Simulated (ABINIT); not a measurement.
Hubbard response calculation of NbCo3 (part 1 of 3)

NbCo3 (P1, 4 atoms in the cell), computed with Kohn-Sham DFT of a periodic cell, LDA, DFT+U, JTH PAW LDA v2.0, spin-polarised (ABINIT 10.8.3).

The structure derives from a Materials Project entry.

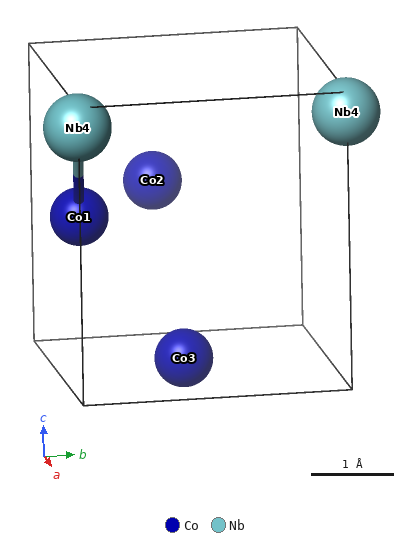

Fig. 1: The input geometry (ball-and-stick view of the cell of the calculation, set on other vectors, seen at an oblique angle; bonded neighbours outside the cell are drawn too; atoms are numbered from 1 in the order of the input). An atom can appear more than once, as a periodic image.

### Input
```
ndtset 2

pp_dirpath "./"
pseudos "Co.LDA_PW-JTH.xml, Nb.LDA_PW-JTH.xml"

structure "poscar:POSCAR"
natom 4
chkprim 0
chksymtnons 0
tolsym 1.0e-6

ecut 22.0
pawecutdg 44.0
pawovlp 30

kptopt 2
ngkpt 4 4 4
nshiftk 1
shiftk 0.0 0.0 0.0

ixc 7

nband 40
occopt 3
tsmear 0.136 eV

nsppol 2
spinat
     0.0000000000     0.0000000000     2.0000000000
     0.0000000000     0.0000000000     2.0000000000
     0.0000000000     0.0000000000     2.0000000000
     0.0000000000     0.0000000000     0.0000000000
nsym 1

usepawu 1
lpawu 2 -1
upawu 0.0 0.0 eV
jpawu 0.0 0.0 eV
dmatpuopt 1

nstep 120
nline 6
tolvrs 1.0e-9

prteig 0
prtebands 0
prtden 0
prtwf 0

irdwfk 1
macro_uj 1
pawujat 1
pawujv1 -0.1 eV
pawujv2 0.1 eV
```

### File POSCAR
```
NbCo3
1.0
    3.7750906000     -0.0235158400      0.0331316700
   -0.0235158400      3.2052808300      0.0897473600
    0.0331316700      0.0897473600      3.4059038400
Co Nb
3 1
Direct
    0.4665883400      0.4515354600      0.0779901800  Co
    0.4808705500      0.9845594300      0.4483115800  Co
    0.9692259700      0.4839850700      0.4632047300  Co
    0.0833151400      0.0799200400      0.0104935100  Nb
```

### File gs.abi
```
pp_dirpath "./"
pseudos "Co.LDA_PW-JTH.xml, Nb.LDA_PW-JTH.xml"

structure "poscar:POSCAR"
natom 4
chkprim 0
chksymtnons 0
tolsym 1.0e-6

ecut 22.0
pawecutdg 44.0
pawovlp 30

kptopt 2
ngkpt 4 4 4
nshiftk 1
shiftk 0.0 0.0 0.0

ixc 7

nband 40
occopt 3
tsmear 0.136 eV

nsppol 2
spinat
     0.0000000000     0.0000000000     2.0000000000
     0.0000000000     0.0000000000     2.0000000000
     0.0000000000     0.0000000000     2.0000000000
     0.0000000000     0.0000000000     0.0000000000
nsym 1

usepawu 1
lpawu 2 -1
upawu 0.0 0.0 eV
jpawu 0.0 0.0 eV
dmatpuopt 1

nstep 120
nline 6
tolvrs 1.0e-9

prteig 0
prtebands 0
prtden 0
```

Run as:
```bash
abinit gs.abi > log 2>&1
ln -s gso_WFK runi_DS1_WFK
ln -s gso_WFK runi_DS2_WFK
abinit run.abi > log 2>&1
lruj runo_DS1_LRUJ.nc runo_DS2_LRUJ.nc > lruj.log 2>&1
```

### Output
```
.Version 10.8.3 of ABINIT
 DATASET    1 : space group P1 (#  1); Bravais aP (primitive triclinic)
================================================================================
 Values of the parameters that define the memory need for DATASET  1.
     intxc =       0    ionmov =       0      iscf =      17    lmnmax =      18
     lnmax =       6     mgfft =      32  mpssoang =       3    mqgrid =    3001
     natom =       4  nloc_mem =       2    nspden =       2   nspinor =       1
    nsppol =       2      nsym =       1    n1xccc =       1    ntypat =       2
    occopt =       3   xclevel =       1
       mpw =        1378          nfft =       25920          nkpt =          36
 PAW method is used; the additional fine FFT grid is defined by:
   mgfftf=        45    nfftf =     72000
================================================================================
================================================================================

 DATASET    2 : space group P1 (#  1); Bravais aP (primitive triclinic)
================================================================================
 Values of the parameters that define the memory need for DATASET  2.
     intxc =       0    ionmov =       0      iscf =      17    lmnmax =      18
     lnmax =       6     mgfft =      32  mpssoang =       3    mqgrid =    3001
     natom =       4  nloc_mem =       2    nspden =       2   nspinor =       1
    nsppol =       2      nsym =       1    n1xccc =       1    ntypat =       2
    occopt =       3   xclevel =       1
       mpw =        1378          nfft =       25920          nkpt =          36
 PAW method is used; the additional fine FFT grid is defined by:
   mgfftf=        45    nfftf =     72000
================================================================================
================================================================================

--------------------------------------------------------------------------------
------------- Echo of variables that govern the present computation ------------
--------------------------------------------------------------------------------
 -outvars: echo values of preprocessed input variables --------
            acell      1.0000000000E+00  1.0000000000E+00  1.0000000000E+00 Bohr
              amu      5.89332000E+01  9.29063800E+01
         atvshift1      -0.00367   -0.00367   -0.00367   -0.00367   -0.00367
                        -0.00367   -0.00367   -0.00367   -0.00367   -0.00367
                         0.00000    0.00000    0.00000    0.00000    0.00000
                         0.00000    0.00000    0.00000    0.00000    0.00000
                         0.00000    0.00000    0.00000    0.00000    0.00000
                         0.00000    0.00000    0.00000    0.00000    0.00000
                         0.00000    0.00000    0.00000    0.00000    0.00000
                         0.00000    0.00000    0.00000    0.00000    0.00000
         atvshift2       0.00367    0.00367    0.00367    0.00367    0.00367
                         0.00367    0.00367    0.00367    0.00367    0.00367
                         0.00000    0.00000    0.00000    0.00000    0.00000
                         0.00000    0.00000    0.00000    0.00000    0.00000
                         0.00000    0.00000    0.00000    0.00000    0.00000
                         0.00000    0.00000    0.00000    0.00000    0.00000
                         0.00000    0.00000    0.00000    0.00000    0.00000
                         0.00000    0.00000    0.00000    0.00000    0.00000
          chkprim           0
      chksymtnons           0
           diemix      4.50000000E-01
        dmatpuopt           1
             ecut      2.20000000E+01 Hartree
           irdwfk           1
              ixc           7
           jdtset        1    2
           kptopt           2
         kptrlatt        4    0    0      0    4    0      0    0    4
          kptrlen      2.42385591E+01
            lpawu           2      -1
         macro_uj        1
            natom           4
            nband          40
        natvshift        5
           ndtset           2
            ngfft          32      27      30
          ngfftdg          45      40      40
             nkpt          36
            nline           6
           nspden           2
           nsppol           2
            nstep         120
             nsym           1
           ntypat           2
           occopt           3
        pawecutdg      4.40000000E+01 Hartree
          pawovlp      3.0000000000E+01
           pawujv1    -3.6749322176E-03 Hartree
           pawujv2     3.6749322176E-03 Hartree
           prtden           0
        prtebands           0
           prteig           0
            prtwf           0
            rprim      7.1338873345E+00 -4.4438497221E-02  6.2609782394E-02
                      -4.4438497221E-02  6.0571029253E+00  1.6959793092E-01
                       6.2609782394E-02  1.6959793092E-01  6.4362254688E+00
          spgroup           1
           spinat      0.0000000000E+00  0.0000000000E+00  2.0000000000E+00
                       0.0000000000E+00  0.0000000000E+00  2.0000000000E+00
                       0.0000000000E+00  0.0000000000E+00  2.0000000000E+00
                       0.0000000000E+00  0.0000000000E+00  0.0000000000E+00
           tolsym      1.00000000E-06
           tolvrs      1.00000000E-09
           tsmear      4.99790782E-03 Hartree
            typat      1  1  1  2
          usepawu           1
           useylm           1
           xangst      1.7533789657E+00  1.4433251500E+00  3.2161001993E-01
                       1.8070304624E+00  3.1847161728E+00  1.6311997858E+00
                       3.6628812794E+00  1.5700873057E+00  1.6531792259E+00
                       3.1299048249E-01  2.5514871146E-01  4.5672868330E-02
            xcart      3.3134060401E+00  2.7274892442E+00  6.0775485702E-01
                       3.4147926751E+00  6.0182413554E+00  3.0825208518E+00
                       6.9218424498E+00  2.9670350015E+00  3.1240559740E+00
                       5.9146629192E-01  4.8216118604E-01  8.6309212528E-02
             xred      4.6658834000E-01  4.5153546000E-01  7.7990180000E-02
                       4.8087055000E-01  9.8455943000E-01  4.4831158000E-01
                       9.6922597000E-01  4.8398507000E-01  4.6320473000E-01
                       8.3315140000E-02  7.9920040000E-02  1.0493510000E-02
            znucl       27.00000   41.00000

================================================================================

 chkinp: Checking input parameters for consistency, jdtset=   1.

 chkinp: Checking input parameters for consistency, jdtset=   2.

================================================================================
== DATASET  1 ==================================================================

--- !DatasetInfo
iteration_state: {dtset: 1, }
dimensions: {natom: 4, nkpt: 36, mband: 40, nsppol: 2, nspinor: 1, nspden: 2, mpw: 1378, }
cutoff_energies: {ecut:  22.0, pawecutdg:  44.0, }
electrons: {nelect:   6.40000000E+01, charge:   0.00000000E+00, occopt:   3.00000000E+00, tsmear:   4.99790782E-03, }
meta: {optdriver: 0, ionmov: 0, optcell: 0, iscf: 17, paral_kgb: 0, }
...

 Exchange-correlation functional for the present dataset will be:
  LDA: Perdew-Wang 92 LSD fit to Ceperley-Alder data - ixc=7
  J.P.Perdew and Y.Wang, PRB 45, 13244 (1992)

 Real(R)+Recip(G) space primitive vectors, cartesian coordinates (Bohr,Bohr^-1):
 R(1)=  7.1338873 -0.0444385  0.0626098  G(1)=  0.1401949  0.0010675 -0.0013919
 R(2)= -0.0444385  6.0571029  0.1695979  G(2)=  0.0010675  0.1652255 -0.0043642
 R(3)=  0.0626098  0.1695979  6.4362255  G(3)= -0.0013919 -0.0043642  0.1554991
 Unit cell volume ucvol=  2.7787115E+02 bohr^3
 Angles (23,13,12)=  8.68910445E+01  8.89496137E+01  9.07628425E+01 degrees

 Coarse grid specifications (used for wave-functions):

 getcut: wavevector=  0.0000  0.0000  0.0000  ngfft=  32  27  30
         ecut(hartree)=     22.000   => boxcut(ratio)=   2.03263

 Fine grid specifications (used for densities):

 getcut: wavevector=  0.0000  0.0000  0.0000  ngfft=  45  40  40
         ecut(hartree)=     44.000   => boxcut(ratio)=   2.06599

--- Pseudopotential description ------------------------------------------------
- pspini: atom type   1  psp file is ./Co.LDA_PW-JTH.xml
 Pseudopotential format is: paw10
 basis_size (lnmax)=  6 (lmn_size= 18), orbitals=   0   0   1   1   2   2
 Spheres core radius: rc_sph= 2.10903434
 Shapefunction is SIN type: shapef(r)=[sin(pi*r/rshp)/(pi*r/rshp)]**2
 Radius for shape functions =  1.60384542
 Compensation charge density is not taken into account in XC energy/potential

- pspini: atom type   2  psp file is ./Nb.LDA_PW-JTH.xml
 Pseudopotential format is: paw10
 basis_size (lnmax)=  6 (lmn_size= 18), orbitals=   0   0   1   1   2   2
 Spheres core radius: rc_sph= 2.22094190
 Shapefunction is BESSEL type: shapef(r,l)=aa(1,l)*jl(q(1,l)*r)+aa(2,l)*jl(q(2,l)*r)
 Radius for shape functions =  1.90969629
 Compensation charge density is not taken into account in XC energy/potential

   3.79257328E+03                                ecore*ucvol(ha*bohr**3)
--------------------------------------------------------------------------------

-inwffil : will read wavefunctions from disk file runi_DS1_WFK

 ******************************************
 DFT+U Method used: FLL
 ******************************************

================================================================================

--- !BeginCycle
iteration_state: {dtset: 1, }
solver: {iscf: 17, nstep: 120, nline: 6, wfoptalg: 10, }
tolerances: {tolvrs: 1.00E-09, }
...

     iter   Etot(hartree)      deltaE(h)  residm     nres2   difmagsph maxmagsph
 ETOT  1  -497.20841697446    -4.972E+02 8.690E-08 1.343E-01 1.793E-06 1.793E-06
 ETOT  2  -497.20949072238    -1.074E-03 3.775E-06 2.156E+00 1.916E-07 1.761E-06
 ETOT  3  -497.20827671283     1.214E-03 6.794E-04 1.837E-02 1.675E-07 1.594E-06
 ETOT  4  -497.20833339678    -5.668E-05 4.333E-06 6.849E-03 5.788E-08 1.536E-06
 ETOT  5  -497.20833395118    -5.544E-07 1.507E-06 5.067E-04 3.149E-08 1.505E-06
 ETOT  6  -497.20833413160    -1.804E-07 4.849E-07 9.080E-04 1.890E-07 1.384E-06
 ETOT  7  -497.20833418008    -4.848E-08 1.521E-07 1.220E-04 2.528E-07 1.217E-06
 ETOT  8  -497.20833412380     5.628E-08 2.243E-08 8.027E-06 2.247E-08 1.194E-06
 ETOT  9  -497.20833414626    -2.246E-08 3.200E-09 3.399E-06 1.577E-07 1.101E-06
 ETOT 10  -497.20833414394     2.314E-09 2.221E-10 2.760E-06 8.767E-08 1.023E-06
 ETOT 11  -497.20833414185     2.098E-09 2.579E-10 2.403E-07 8.530E-08 9.419E-07
 ETOT 12  -497.20833414172     1.286E-10 7.081E-11 7.272E-08 8.320E-08 8.625E-07
 ETOT 13  -497.20833414167     4.496E-11 1.400E-11 4.586E-09 9.005E-08 7.724E-07
 ETOT 14  -497.20833414167    -2.046E-12 1.610E-12 1.995E-09 1.271E-07 6.454E-07
 ETOT 15  -497.20833414167     6.821E-13 2.551E-13 4.569E-10 9.267E-09 6.361E-07

 At SCF step   15       nres2   =  4.57E-10 < tolvrs=  1.00E-09 =>converged.

 Cartesian components of stress tensor (hartree/bohr^3)
  sigma(1 1)= -2.33698616E-03  sigma(3 2)=  5.11645679E-04
  sigma(2 2)= -3.42940564E-03  sigma(3 1)= -4.26877250E-04
  sigma(3 3)= -2.67110179E-03  sigma(2 1)= -6.35859096E-04

--- !ResultsGS
iteration_state: {dtset: 1, }
comment   : Summary of ground state results
lattice_vectors:
- [  7.1338873,  -0.0444385,   0.0626098, ]
- [ -0.0444385,   6.0571029,   0.1695979, ]
- [  0.0626098,   0.1695979,   6.4362255, ]
lattice_lengths: [   7.13430,    6.05964,    6.43876, ]
lattice_angles: [ 86.891,  88.950,  90.763, ] # degrees, (23, 13, 12)
lattice_volume:   2.7787115E+02
convergence: {deltae:  6.821E-13, res2:  4.569E-10, residm:  2.551E-13, diffor: null, }
etotal    :  -4.97208334E+02
entropy   :   0.00000000E+00
fermie    :   6.60724951E-01
cartesian_stress_tensor: # hartree/bohr^3
- [ -2.33698616E-03,  -6.35859096E-04,  -4.26877250E-04, ]
- [ -6.35859096E-04,  -3.42940564E-03,   5.11645679E-04, ]
- [ -4.26877250E-04,   5.11645679E-04,  -2.67110179E-03, ]
pressure_GPa:   8.2747E+01
xred      :
- [  4.6659E-01,   4.5154E-01,   7.7990E-02, Co]
- [  4.8087E-01,   9.8456E-01,   4.4831E-01, Co]
- [  9.6923E-01,   4.8399E-01,   4.6320E-01, Co]
- [  8.3315E-02,   7.9920E-02,   1.0494E-02, Nb]
cartesian_forces: # hartree/bohr
- [  1.45262528E-01,   1.82906136E-01,  -1.10966617E-01, ]
- [  6.18855602E-02,  -8.49412203E-02,   1.44339055E-01, ]
- [ -3.20112031E-02,   5.19871606E-02,   6.12621310E-02, ]
- [ -1.75136885E-01,  -1.49952076E-01,  -9.46345690E-02, ]
force_length_stats: {min:   8.64894831E-02, max:   2.58591273E-01, mean:   1.93213464E-01, }
...

 Integrated electronic and magnetization densities in atomic spheres:
```

Timing: the ABINIT run behind this (4 atoms in its input) took 16 min on one thread of AMD EPYC 7R43 (Zen 3). The host was shared, so the time is rough.
